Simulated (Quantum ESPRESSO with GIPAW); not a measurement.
# How far the functional moves the shieldings of LaF₃

LaF₃ (space group I4/mmm, No. 139). GIPAW with Wu-Cohen, PBE and BLYP, as programmed for Quantum ESPRESSO, gave the shielding tensors, after the atoms had been relaxed in the given cell. Atoms, cutoff and mesh are the same in all of them. The shieldings leave out the macroscopic shape term, which is the same for all sites.

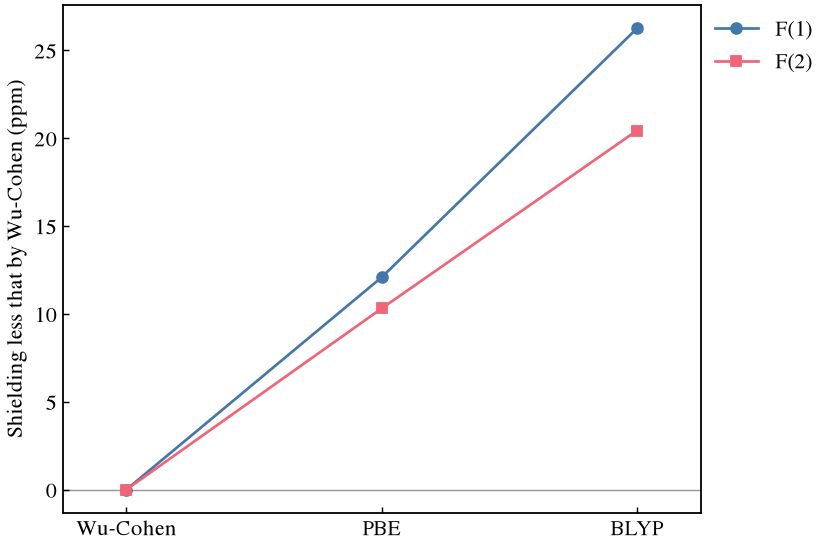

| site | neighbours | Wu-Cohen (ppm) | PBE (ppm) | BLYP (ppm) |
| --- | --- | --- | --- | --- |
| F(1) | four La at 2.67 Å | 68.7 | 80.8 | 94.9 |
| F(2) | four La at 2.50 Å | 36.9 | 47.2 | 57.3 |

F(1) answers more to the functional: its shielding spans 26.2 ppm, that of F(2) 20.4 ppm. The difference between F(1) and F(2), which decides how far apart their lines stand, changes by just 5.8 ppm: much of the error is common to like atoms. A reference compound computed with the same functional takes up part of such changes, so shifts agree better than shieldings. NMR of LaF₃ has been measured on another structure (P3̄c1). A first run gave the cell a pressure of 11 GPa, so it stands for a compressed form.

Measured cost of this study's runs, whether or not they are used above (LaF3, 4 atoms, k-mesh 6×6×6, cutoff 85 Ry), all on 2 MPI ranks of AMD EPYC 9R45 (Zen 5), shared host:

| program | run | level | wall time |
| --- | --- | --- | --- |
| Quantum ESPRESSO's pw.x | SCF | PBE | 40 s |
| Quantum ESPRESSO's gipaw.x | NMR shieldings | PBE | 4.9 min |
| Quantum ESPRESSO's pw.x | SCF | Wu-Cohen | 37 s |
| Quantum ESPRESSO's gipaw.x | NMR shieldings | Wu-Cohen | 4.8 min |
| Quantum ESPRESSO's pw.x | SCF | BLYP | 38 s |
| Quantum ESPRESSO's gipaw.x | NMR shieldings | BLYP | 4.5 min |

Each time is that of one step. Some steps read the files of earlier runs, which need not all be listed here.

[This study's Quantum ESPRESSO runs used a patched development version (8.0dev).]
